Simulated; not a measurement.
# CH₈BFSi₂: reading failed and doubtful runs

3 inputs were typed for CH₈BFSi₂. Each is run as it stands; the log then has to tell whether the result can be used.

Method: the settings change from run to run; program: unnamed code, Gaussian basis.

### Step 1. The molecule

The structure was relaxed beforehand with PBE0-D4 in a triple-zeta def2 set.

SMILES `B[SiH2][SiH](C)F`, 13 atoms, charge 0, spin multiplicity 1.

Atoms are counted from 1 here; the program's logs count them from 0.

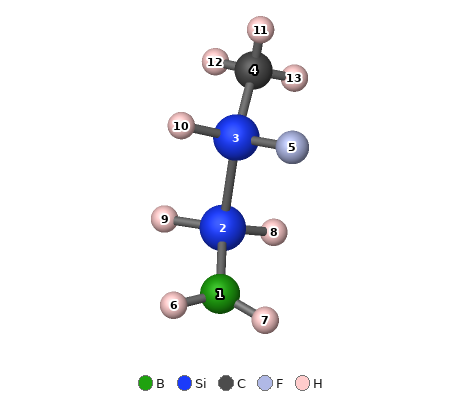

The geometry (boron green, silicon blue, carbon dark grey, fluorine light blue, hydrogen pink); atoms are numbered from 1 in the order of the file.

### Step 2. Attempt 1

The input, in.yaml:

```yaml
crystal:
  periodic: [false, false, false]
  atoms:
    - {symbol: B, position_ang: [-0.774579, 2.437581, 1.013954]}
    - {symbol: Si, position_ang: [-1.215349, 0.610579, 0.363190]}
    - {symbol: Si, position_ang: [0.851187, -0.275875, -0.355623]}
    - {symbol: C, position_ang: [0.751697, -2.091613, -0.744584]}
    - {symbol: F, position_ang: [1.937287, -0.060497, 0.814782]}
    - {symbol: H, position_ang: [-0.687708, 3.350325, 0.246644]}
    - {symbol: H, position_ang: [-0.500572, 2.637988, 2.159256]}
    - {symbol: H, position_ang: [-1.779368, -0.310961, 1.389640]}
    - {symbol: H, position_ang: [-2.094665, 0.581959, -0.841775]}
    - {symbol: H, position_ang: [1.343877, 0.480794, -1.539475]}
    - {symbol: H, position_ang: [1.729604, -2.471791, -1.051168]}
    - {symbol: H, position_ang: [0.046083, -2.261078, -1.562425]}
    - {symbol: H, position_ang: [0.412705, -2.662010, 0.122483]}
basis:
  gaussian: {orbitals: x2c-TZVPPall}
magnetization: {spin_polarized: true, initial_magnetization: 4}
hamiltonian: {xc: {name: PBE0}, dispersion: d3bj}
output: {forces: true}
```

Command:

```bash
$ dft run in.yaml --threads 4 --pin off --events-out ev --progress --plain --max-ram 10444MiB
```

Output, shortened:

```text
Functional definition: PBE0
  name "PBE0"
  cite "Adamo & Barone, J. Chem. Phys. 110, 6158 (1999) doi:10.1063/1.478522"
  cite "Perdew, Burke & Ernzerhof, Phys. Rev. Lett. 77, 3865 (1996) doi:10.1103/PhysRevLett.77.3865"
  parent pbe
[...]
1582 factors; their error is unknown
[...]
mean field -20334.37737155 eV, -747.2745852684 hartree, gradient 1.1e-5 eV, S^2 6.008375; 4 other end points of the search recorded, 0 dependent functions left out
[...]
reference -20334.37741564 eV, -747.2745868888 hartree; 30, 26 occupied and 259, 263 virtual orbitals, 1582 factors
Total energy: -20334.63300252 eV, -747.2839795333 hartree
Relativity: scalar
Atom 0 at    -0.774579     2.437581     1.013954 Å, force     0.392885     2.624172     0.615497 eV/Å
Atom 1 at    -1.215349     0.610579     0.363190 Å, force     0.493370    -0.914205    -0.376793 eV/Å
Atom 2 at     0.851187    -0.275875    -0.355623 Å, force     0.817349    -0.828666     0.030968 eV/Å
Atom 3 at     0.751697    -2.091613    -0.744584 Å, force    -0.832406    -0.213534    -0.026277 eV/Å
Atom 4 at     1.937287    -0.060497     0.814782 Å, force     0.273399     0.251410    -0.155594 eV/Å
Atom 5 at    -0.687708     3.350325     0.246644 Å, force    -0.385795    -0.552963    -0.981187 eV/Å
Atom 6 at    -0.500572     2.637988     2.159256 Å, force    -0.139584    -1.204986     0.377665 eV/Å
Atom 7 at    -1.779368    -0.310961     1.389640 Å, force    -0.350345    -0.201379     0.449693 eV/Å
Atom 8 at    -2.094665     0.581959    -0.841775 Å, force    -0.718935     0.430624    -0.246939 eV/Å
Atom 9 at     1.343877     0.480794    -1.539475 Å, force     0.180047     0.537889     0.239292 eV/Å
Atom 10 at     1.729604    -2.471791    -1.051168 Å, force     0.101481     0.211189     0.099120 eV/Å
Atom 11 at     0.046083    -2.261078    -1.562425 Å, force     0.072915    -0.093124     0.017808 eV/Å
Atom 12 at     0.412705    -2.662010     0.122483 Å, force     0.095618    -0.046427    -0.043255 eV/Å
Dipole moment:    -0.268733    -0.465080    -0.310696 e Å
```

Run time: 14 s. Hardware: 4 threads of AMD EPYC 7B13, shared host; peak memory 1.1 GiB.

Diagnosis: The run converged, but a converged run isn't a right one. The spin is set far too high for this molecule. It asks for 4 unpaired electrons; the ground state has 0. Its energy belongs to an excited spin state, not the ground state. Fix: set initial_magnetization back to that of the ground state.

### Step 3. Attempt 2

The input, in.yaml:

```yaml
crystal:
  periodic: [false, false, false]
  atoms:
    - {symbol: B, position_ang: [-0.774579, 2.437581, 1.013954]}
    - {symbol: Si, position_ang: [-1.215349, 0.610579, 0.363190]}
    - {symbol: Si, position_ang: [0.851187, -0.275875, -0.355623]}
    - {symbol: C, position_ang: [0.751697, -2.091613, -0.744584]}
    - {symbol: F, position_ang: [1.937287, -0.060497, 0.814782]}
    - {symbol: H, position_ang: [-0.687708, 3.350325, 0.246644]}
    - {symbol: H, position_ang: [-0.500572, 2.637988, 2.159256]}
    - {symbol: H, position_ang: [-2.094665, 0.581959, -0.791775]}
    - {symbol: H, position_ang: [-2.094665, 0.581959, -0.841775]}
    - {symbol: H, position_ang: [1.343877, 0.480794, -1.539475]}
    - {symbol: H, position_ang: [1.729604, -2.471791, -1.051168]}
    - {symbol: H, position_ang: [0.046083, -2.261078, -1.562425]}
    - {symbol: H, position_ang: [0.412705, -2.662010, 0.122483]}
basis:
  gaussian: {orbitals: def2-TZVPD}
hamiltonian: {xc: {name: PBEsol}, pseudopotentials: {relativity: none}}
```

The command is unchanged.

Output:

```text
Functional definition: PBEsol
  name "PBEsol"
  cite "Perdew et al., Phys. Rev. Lett. 100, 136406 (2008) doi:10.1103/PhysRevLett.100.136406"
  cite "Perdew, Burke & Ernzerhof, Phys. Rev. Lett. 77, 3865 (1996) doi:10.1103/PhysRevLett.77.3865"
  parent pbesol
  exchange = pbesol_x
  correlation = pbesol_c
1492 factors; their error is unknown
mean field evaluation 1: about -19995.7281 eV, gradient 8.1e1 eV
mean field evaluation 2: about -19964.6290 eV, gradient 1.2e2 eV
mean field evaluation 4: about -20010.1159 eV, gradient 2.2e1 eV
mean field evaluation 8: about -20011.9747 eV, gradient 3.5e-1 eV
mean field evaluation 16: about -20012.0177 eV, gradient 8.4e-4 eV
a density is far from that of the atoms, so the factors are made again for it
1838 factors; integrals over basis functions are off by at most 8.5e-4 eV
mean field -20012.01761567 eV, -735.4280827431 hartree, gradient 1.5e-5 eV, S^2 0.000000; 0 other end points of the search recorded, 1 dependent functions left out
reference -20012.01768587 eV, -735.4280853228 hartree; 28, 28 occupied and 243, 243 virtual orbitals, 1838 factors
Total energy: -20012.01768587 eV, -735.4280853228 hartree
```

Wall time 6 s (4 threads of AMD EPYC 7B13, shared host); peak memory 0.83 GiB.

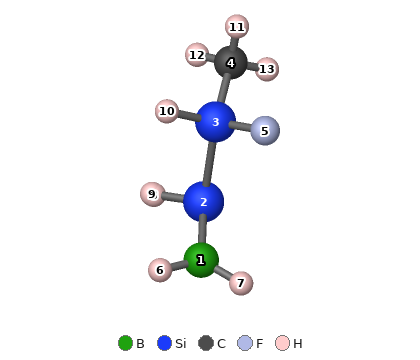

The geometry of this input.

What is wrong: The run converged, but a converged run isn't a right one. One atom was put on top of another. The shortest distance is 0.05 Å (H8–H9), against 1.09 Å in the relaxed molecule. Its energy is no property of the relaxed molecule. Fix: restore the atom's position.

### Step 4. Attempt 3

The input, in.yaml:

```yaml
crystal:
  periodic: [false, false, false]
  atoms:
    - {symbol: B, position_ang: [-1.508344, 4.600611, 1.984827]}
    - {symbol: Si, position_ang: [-2.212966, 1.103596, 0.708876]}
    - {symbol: Si, position_ang: [1.673694, -0.585863, -0.675699]}
    - {symbol: C, position_ang: [1.430975, -3.979552, -1.370656]}
    - {symbol: F, position_ang: [3.641096, -0.157695, 1.421379]}
    - {symbol: H, position_ang: [-1.386749, 6.422303, 0.531358]}
    - {symbol: H, position_ang: [-0.985130, 4.938495, 4.077537]}
    - {symbol: H, position_ang: [-3.244307, -0.569684, 2.615731]}
    - {symbol: H, position_ang: [-3.926756, 1.137092, -1.525954]}
    - {symbol: H, position_ang: [2.567088, 0.949954, -2.860746]}
    - {symbol: H, position_ang: [3.303778, -4.748230, -1.959993]}
    - {symbol: H, position_ang: [0.158021, -4.145710, -2.996390]}
    - {symbol: H, position_ang: [0.798936, -4.956835, 0.176272]}
basis:
  gaussian: {orbitals: aug-pcseg-2}
hamiltonian: {xc: {name: CAM-B3LYP}}
```

The command is unchanged.

Output, shortened:

```text
Functional definition: CAM-B3LYP
  name "CAM-B3LYP"
  cite "Yanai, Tew & Handy, Chem. Phys. Lett. 393, 51 (2004) doi:10.1016/j.cplett.2004.06.011"
  cite "Iikura, Tsuneda, Yanai & Hirao, J. Chem. Phys. 115, 3540 (2001) doi:10.1063/1.1383587"
  cite "Becke, Phys. Rev. A 38, 3098 (1988) doi:10.1103/PhysRevA.38.3098"
  cite "Lee, Yang & Parr, Phys. Rev. B 37, 785 (1988) doi:10.1103/PhysRevB.37.785"
  cite "Vosko, Wilk & Nusair, Can. J. Phys. 58, 1200 (1980) doi:10.1139/p80-159"
[...]
  # Exact exchange under (alpha + beta erf(omega r))/r, Becke's under what is left of 1/r.
[...]
1775 factors; their error is unknown
848 factors; integrals over basis functions are off by at most 4.1e-5 eV
[...]
mean field -20275.39058151 eV, -745.1068607173 hartree, gradient 1.9e-5 eV, S^2 0.000000; 0 other end points of the search recorded, 0 dependent functions left out
reference -20275.39092406 eV, -745.1068733057 hartree; 28, 28 occupied and 394, 394 virtual orbitals, 1775 factors
Total energy: -20275.39092406 eV, -745.1068733057 hartree
```

Run time: 12 s. Hardware: 4 threads of AMD EPYC 7B13, shared host; peak memory 1.5 GiB.

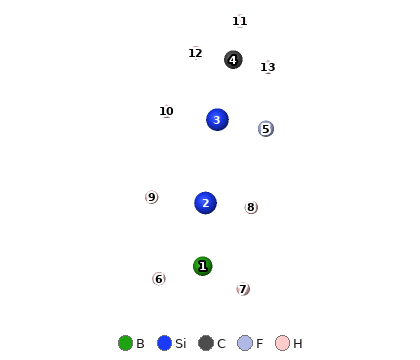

The geometry of this input.

Diagnosis: It ended without an error, which proves nothing about the input. The coordinates are in bohr but typed as ångström. The shortest distance is 1.94 Å (C4–H13), against 1.09 Å in the relaxed molecule. Its energy is no property of the relaxed molecule. To mend it, take the coordinates from the file in ångström.

### Step 5. Summary

```
attempt                  level      ended                                              cause  time
      1      PBE0/x2c-TZVPPall  converged     the spin is set far too high for this molecule  14 s
      2      PBEsol/def2-TZVPD  converged                 one atom was put on top of another   6 s
      3  CAM-B3LYP/aug-pcseg-2  converged  the coordinates are in bohr but typed as ångström  12 s
```

**Reading.** 3 converged. The dangerous case is the input that converges on a wrong geometry, charge, spin, basis or grid: often only a look at the input shows it.
